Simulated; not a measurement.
# Bi2Te2PbS2 (Aleksite 7 layer): optical spectrum from first principles, part 2 of 2

Wanted: where Bi2Te2PbS2 (Aleksite 7 layer) starts to absorb, how strongly, and its refractive index. The cell comes from an older database entry, whose edges can differ from later determinations, mostly by under a per cent.

DFT, PBE, plane-wave PAW, default files, scalar-relativistic, independent-particle optical response without local fields.

So far. Step 2 (Ground state and bands): There is a gap, 0.33 eV on the path, so no carriers' term is needed. The cell is left with a pressure of 1.0 GPa and forces up to 0.04 eV/Å, as it stands unrelaxed at this level.

## (3) Spectrum

The spectrum is a sum over vertical transitions between filled and empty bands at the fixed density, so many empty bands are needed.

This step: DFT, PBE, plane-wave PAW, default files, scalar-relativistic, independent-particle optical response without local fields.

input.yaml reads:

```yaml
crystal:
  lattice:
    - [2.13505, 1.2326716922, 13.4709566667]
    - [-2.13505, 1.2326716922, 13.4709566667]
    - [0.0, -2.4653433845, 13.4709566667]
  atoms:
    - { symbol: Bi, position: [0.41861, 0.41861, 0.41861] }
    - { symbol: Bi, position: [0.58139, 0.58139, 0.58139] }
    - { symbol: Pb, position: [0.0, 0.0, 0.0] }
    - { symbol: Te, position: [0.12934, 0.12934, 0.12934] }
    - { symbol: Te, position: [0.87066, 0.87066, 0.87066] }
    - { symbol: S, position: [0.70866, 0.70866, 0.70866] }
    - { symbol: S, position: [0.29134, 0.29134, 0.29134] }
kpoints:
  mp_grid: { grid: [6, 6, 6] }
scf:
  occupations: { method: fixed }
hamiltonian:
  xc: pbe
  pseudopotentials: { kind: paw }
output:
  optics:
    e_range: [0, 14]
    de: 0.05
    sigma: 0.1
    nscf_kmesh: { grid: [6, 6, 6] }
    bands: { spectra_wanted_up_to: 14 }
```

Run with:

```bash
$ dft run input.yaml --threads 4 --pin off --max-ram 8192MiB --backend cpu --events-out ev --progress --plain --runs-dir out
```

Numbers of over 12 decimals in the logs are rounded to 6 here.

Output:

```text
[...]
Crystal: 7 atoms, lattice volume = 212.718 Å³
Basis set: ecut = 420 eV, 4143 PW (Γ), FFT grids on a1−a3, a2−a3, a3
Bands: 53, of which v1, the nominal top of the filled ones, is band 44 counted from 1 (43 counted from 0)
Symmetry: 12 space group operations
[...]
k-points: 32 of 216
[...]
SCF iter   1: F=—  HF=-52466.091469 eV  |F-HF|=—  |Δ(HF+E_count)|=         —  Δρ=1.10e-3  dr2=4.45e-3  ethr=1.77e-3  ⟨swp⟩=5.1  Hψ=5749  notcnv=0  defer=199
[...]
SCF iter  11: F=-52466.088893 eV  HF=-52466.088893 eV  |F-HF|=7.28e-12  |Δ(HF+E_count)|=  3.64e-11  Δρ=2.17e-8  dr2=1.64e-12  ethr=1.00e-12  ⟨swp⟩=11.3  Hψ=6918  notcnv=0
SCF 1 converged in 11 iterations: F = -52466.088893 eV  dr2 = 1.64e-12
[...]
NSCF: frozen V_eff on 32 k-points
[...]
output.optics: what the bands over the 109 summed would add to eps1, eps2 and the energy-loss function is held between a lower and an upper bound (8 Lanczos steps). eps1, eps2 and their loss function (loss_summed_bands) are given on every row as the summed bands alone make them. Along an axis, on a row where the two bounds hold the loss function to about 1 % of the greater of itself and 0.5 % of |1/eps|, its cell (loss_completed) is given, with the completed eps1 and eps2 that it is formed of (a cell that is left empty reads nan in the table and null in the record). The two bounds hold it so along every axis on all 281 rows up to 14.000 eV. [rest of the remark cut]
SCF converged after 11 iterations
Free energy (F): -52466.088893 eV
[...]
Internal energy: -52466.088893 eV  (E = F + TS)
E sigma→0 (E₀):  -52466.088893 eV
Fermi energy:    8.374087 eV
[...]
--- Band table (eV; the first three rows and the last of 32) ---
  k-point 0: bands = [... 40 lower, 7.4944, 7.4944, 7.5019, 7.9432, 9.1822, 9.6660, 9.9644, 9.9644, ... 5 higher]
  k-point 1: bands = [... 40 lower, 7.1198, 7.4144, 7.6020, 8.0319, 9.3700, 10.1105, 10.1721, 10.5539, ... 5 higher]
  k-point 2: bands = [... 40 lower, 6.9084, 7.0304, 7.1220, 7.5952, 9.8249, 10.2630, 10.5848, 10.9780, ... 5 higher]
  k-point 31: bands = [... 40 lower, 7.3217, 7.5533, 7.5533, 8.3741, 8.7089, 9.7510, 9.7510, 9.9062, ... 5 higher]
```

Elapsed: 3 min, on 4 threads of Arm Neoverse V2, shared host; peak memory 2.4 GiB.

Numbers from this step:

```
electronic dielectric constant ε∞, mean over x, y and z (by symmetry where fewer were run)                                                          : 21.76
absorption onset, first axis (α over 10⁴ cm⁻¹, or the direct gap if that lies higher)                                                               : 0.8661 eV
main peak of Im epsilon, first axis                                                                                                                 : 2.386 eV
photocurrent from vertical transitions in a film 500 nm thick on a perfect mirror (two passes), AM1.5G, no front reflection, all carriers collected : 55.66 mA/cm²
least direct gap on the mesh                                                                                                                        : 0.3348 eV
bands summed                                                                                                                                        : 109
spectra valid up to                                                                                                                                 : 19.60 eV
program's estimate of the k-sum error in Im epsilon                                                                                                 : 0.77 %
electrons in the f-sum                                                                                                                              : 53.98
```

The Im ε has structure finer than the step of the table below, so its rows give means over 1 eV, whole bins alone (the curve runs from 0 to 14 eV). Peaks (eV: height): E ∥ x or y 2.4: 54.3; E ∥ z 2.5: 54.9.

Im ε against photon energy; means over each step:

| photon energy (eV) | E ∥ x or y | E ∥ z |
| --- | --- | --- |
| 1 | 3.14 | 3.25 |
| 2 | 35.0 | 21.2 |
| 3 | 25.4 | 34.0 |
| 4 | 8.34 | 8.56 |
| 5 | 3.15 | 3.35 |
| 6 | 2.18 | 2.14 |
| 7 | 4.15 | 3.79 |
| 8 | 3.77 | 4.42 |
| 9 | 2.34 | 2.57 |
| 10 | 1.66 | 1.77 |
| 11 | 1.43 | 1.39 |
| 12 | 1.12 | 0.993 |
| 13 | 0.852 | 0.823 |

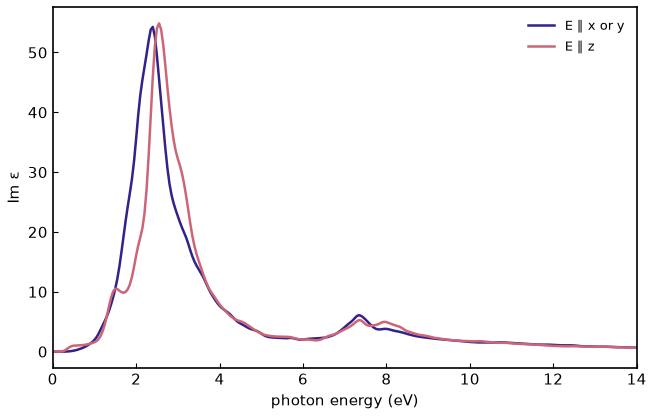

Im ε against photon energy.

The Re ε by photon energy:

```
photon energy (eV)  E ∥ x or y   E ∥ z
                 0        22.4    20.4
                 1        28.5    24.3
                 2        37.0    33.1
                 3       -11.8   -10.6
                 4       -8.96   -9.83
                 5       -4.60   -4.62
                 6      -0.986   -1.26
                 7        1.46    1.12
                 8       -1.56   -1.20
                 9       -1.58   -1.92
                10       -1.11   -1.21
                11      -0.832   -1.01
                12      -0.655  -0.739
                13      -0.442  -0.401
                14      -0.267  -0.270
```

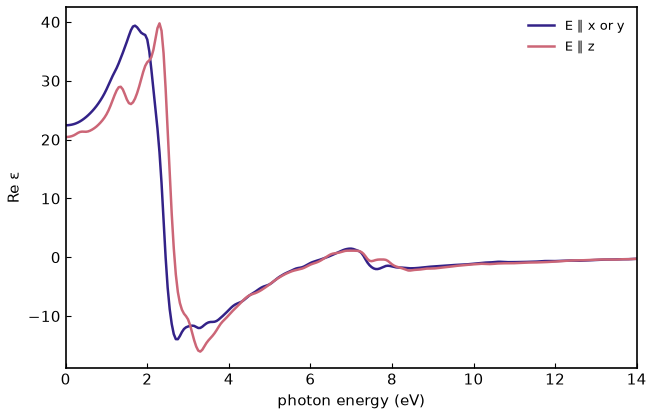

Re ε, plotted against photon energy.

Values under 1 per cm are given as 1. The absorption coefficient by photon energy:

| photon energy (eV) | E ∥ x or y (1/cm) | E ∥ z (1/cm) |
| --- | --- | --- |
| 0.00 | 1 | 1 |
| 1.00 | 18507 | 16144 |
| 2.00 | 5.4e5 | 2.7e5 |
| 3.00 | 1.3e6 | 1.4e6 |
| 4.00 | 1.3e6 | 1.4e6 |
| 5.00 | 1.1e6 | 1.1e6 |
| 6.00 | 7.7e5 | 8.2e5 |
| 7.00 | 8.5e5 | 8.4e5 |
| 8.00 | 1.4e6 | 1.4e6 |
| 9.00 | 1.3e6 | 1.5e6 |
| 10.00 | 1.3e6 | 1.3e6 |
| 11.00 | 1.2e6 | 1.3e6 |
| 12.00 | 1.2e6 | 1.2e6 |
| 13.00 | 1.1e6 | 1.1e6 |
| 14.00 | 1.0e6 | 1.0e6 |

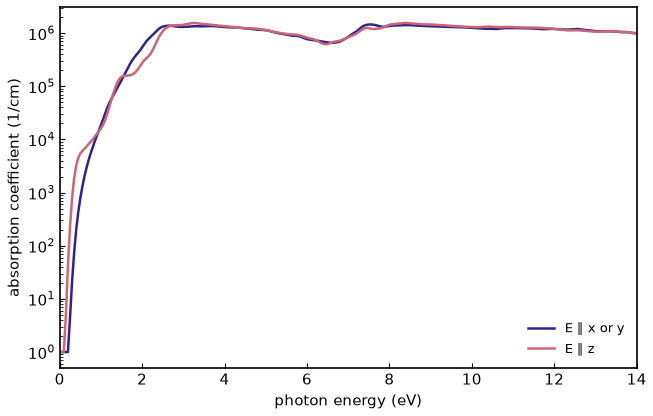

Absorption coefficient against photon energy.

Table of refractive index n and extinction k by photon energy:

```
photon energy (eV)  n, E ∥ x or y  k, E ∥ x or y  n, E ∥ z  k, E ∥ z
                 0           4.74              0      4.52         0
                 2           6.65           2.68      5.91      1.36
                 4           1.19           3.22      1.18      3.35
                 6          0.796           1.27     0.754      1.35
                 8           1.13           1.68      1.39      1.77
                10          0.652           1.24     0.674      1.29
                12          0.565          0.987     0.486     0.988
                14          0.478          0.704     0.472     0.701
```

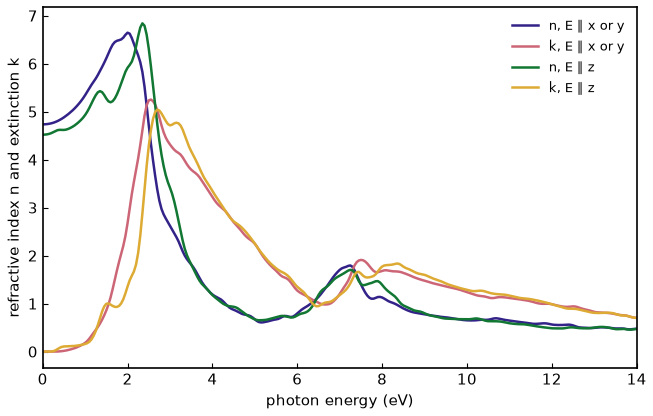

Refractive index n and extinction k, plotted against photon energy.

The loss function −Im 1/ε at q → 0 has structure finer than the step of the table below, so its rows give means over 1 eV, whole bins alone (the curve runs from 0 to 14 eV). Peaks (eV: height): E ∥ x or y 6.3: 0.449; E ∥ z 6.3: 0.523.

The loss function −Im 1/ε at q → 0 by energy loss; means over each step:

| energy loss (eV) | E ∥ x or y | E ∥ z |
| --- | --- | --- |
| 1 | 0.00298 | 0.00438 |
| 2 | 0.0137 | 0.0124 |
| 3 | 0.0332 | 0.0262 |
| 4 | 0.0557 | 0.0514 |
| 5 | 0.117 | 0.114 |
| 6 | 0.361 | 0.355 |
| 7 | 0.248 | 0.264 |
| 8 | 0.219 | 0.205 |
| 9 | 0.295 | 0.255 |
| 10 | 0.424 | 0.379 |
| 11 | 0.531 | 0.479 |
| 12 | 0.680 | 0.668 |
| 13 | 0.909 | 0.945 |

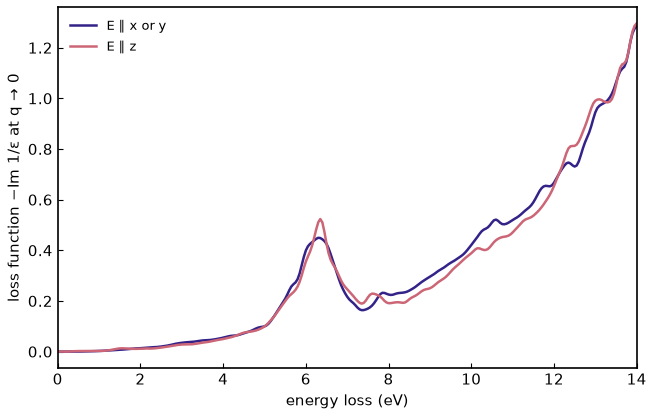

Loss function −Im 1/ε at q → 0, plotted against energy loss.

Optical constants at common wavelengths, from n + ik = √ε:

```csv
wavelength (nm),n xy,k xy,R (%) xy,1/α xy,n z,k z,R (%) z,1/α z
1550,5.11,0.088,45.3,1.4 µm,4.75,0.123,42.5,1.0 µm
1064,5.58,0.350,48.6,241 nm,5.20,0.277,46.0,305 nm
800,6.21,0.981,53.1,65 nm,5.22,1.003,47.4,63 nm
633,6.61,2.455,58.6,21 nm,5.85,1.239,51.7,41 nm
450,3.13,4.863,69.3,7.4 nm,4.37,5.017,67.6,7.1 nm
308,1.17,3.189,68.5,7.7 nm,1.16,3.312,70.3,7.4 nm
193,1.08,1.053,20.6,15 nm,1.05,0.957,18.0,16 nm
```

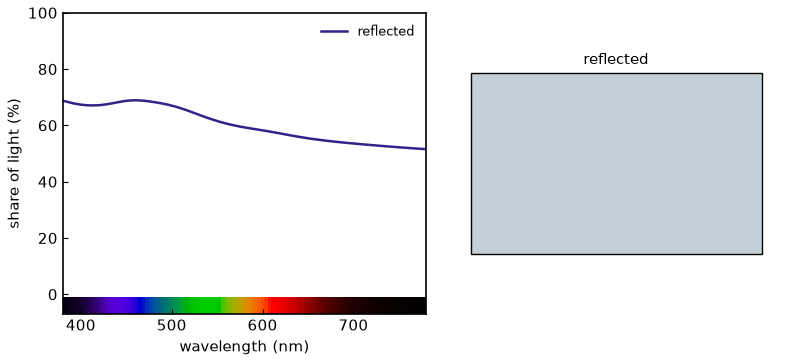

Light reflected across the visible range, with the colour that it makes of daylight (sRGB).

A polished face would reflect 62 % of daylight and look faintly blue (CIE x = 0.298, y = 0.318 under D65).

The f-sum over the summed bands holds 54.0 of the cell's 88 electrons outside the frozen cores, 54 of which lie in bands more than 12 eV below the Fermi level, whose transitions come at higher energies. Up to 14 eV the strength has a mean oscillator energy of 3.3 eV, well above the main peak, so higher transitions carry much of it.

## (4) Outcome

```
gap on the path                                                                                                                                     : 0.335 eV
least direct gap on the path                                                                                                                        : 0.335 eV
electronic dielectric constant ε∞, mean over x, y and z (by symmetry where fewer were run) (independent particles)                                  : 21.8
absorption onset, first axis (α over 10⁴ cm⁻¹, or the direct gap if that lies higher)                                                               : 0.866 eV
main peak of Im epsilon, first axis                                                                                                                 : 2.39 eV
photocurrent from vertical transitions in a film 500 nm thick on a perfect mirror (two passes), AM1.5G, no front reflection, all carriers collected : 55.7 mA/cm²
```

What this shows: At this level (PBE, independent particles) Bi2Te2PbS2 has a mean ε∞ = 21.8 and n = 5.11 at 1550 nm (E ∥ x); absorption sets in near 0.9 eV, and Im ε peaks at 2.4 eV (E ∥ x). The gap on the path is direct, 0.33 eV. The absorption coefficient passes 10⁴ cm⁻¹ only at 0.87 eV, 0.53 eV above the least direct gap: the lowest transitions are weak or forbidden for this polarisation, or few states take part. Distinct maxima of Im ε, read by a parabola through the highest points, lie at 2.39 eV (54) and 7.35 eV (6.1) for E ∥ x or y. The static values by axis are 22.43 (xy), 20.43 (z). The f-sum over the summed bands holds 54.0 of the cell's 88 electrons outside the frozen cores, 54 of which lie in bands more than 12 eV below the Fermi level, whose transitions come at higher energies. Up to 14 eV the strength has a mean oscillator energy of 3.3 eV, well above the main peak, so higher transitions carry much of it. A polished face would reflect 62 % of daylight and look faintly blue (CIE x = 0.298, y = 0.318 under D65). Excitons and phonon-assisted transitions are missing, and so are local fields; PBE gaps are as a rule too small, which pulls the onset down and ε∞ up, while the missing spin-orbit coupling works the other way with such heavy atoms. In the base run ε includes the program's bounded estimate of what the bands above those summed add. Spin-orbit coupling is left out although heavy atoms are present. Besides steps told in other documents, this task had 1 step that ran out of time; those not told in a step above aren't shown.

[Logs are printed without paths, hosts, clocks, repeated set-up lines and the standing remarks that a program may print on its own settings, such as how far it seeks lower states.]

[Hosts, paths, dates, database ids (printed as entryN), source tags and the programs' standing remarks are cut or masked in the printed files.]
